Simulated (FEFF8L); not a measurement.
# Fine structure above the Co K edge of Co₂Ge

Co₂Ge in the orthorhombic space group Pnma, a = 4.988 Å, b = 3.816 Å and c = 7.144 Å. The EXAFS of one Co site was computed with FEFF from the structure: scattering paths within 5 Å, amplitude factor 1. Left: the oscillations, weighted by k². Right: the size of their Fourier transform over k from 3 to 14.5 1/Å. Ticks at the foot mark the neighbours' distances.

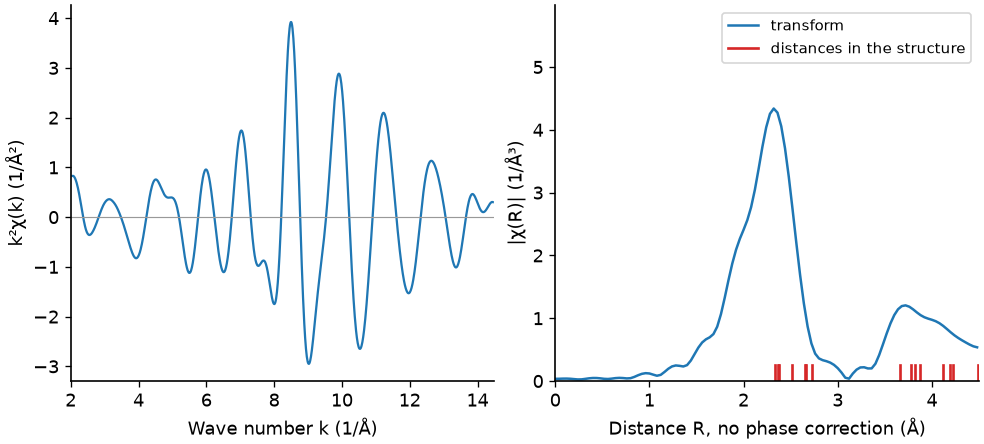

The nearest neighbours are four Ge at 2.33 to 2.38 Å, one Co at 2.52 Å, seven Co at 2.65 to 2.73 Å and one Ge at 2.66 Å. The transform's peaks needn't stand at these distances: no phase correction is made, shells interfere, scattering over several neighbours adds peaks of its own, and a heavy neighbour alone can give two peaks. The crystal has two inequivalent Co sites, over which a measurement averages. The damping is that of 150 K in a Debye model with an assumed Debye temperature of 420 K. As all pairs share one Debye temperature, stiff bonds come out too soft and soft ones too stiff. The cell is a computed one, so distances may differ a little from measured ones.

Measured cost: 9.9 s on 1 thread of Arm Neoverse V1, shared host (FEFF8L, EXAFS paths, Co2Ge, core hole full).
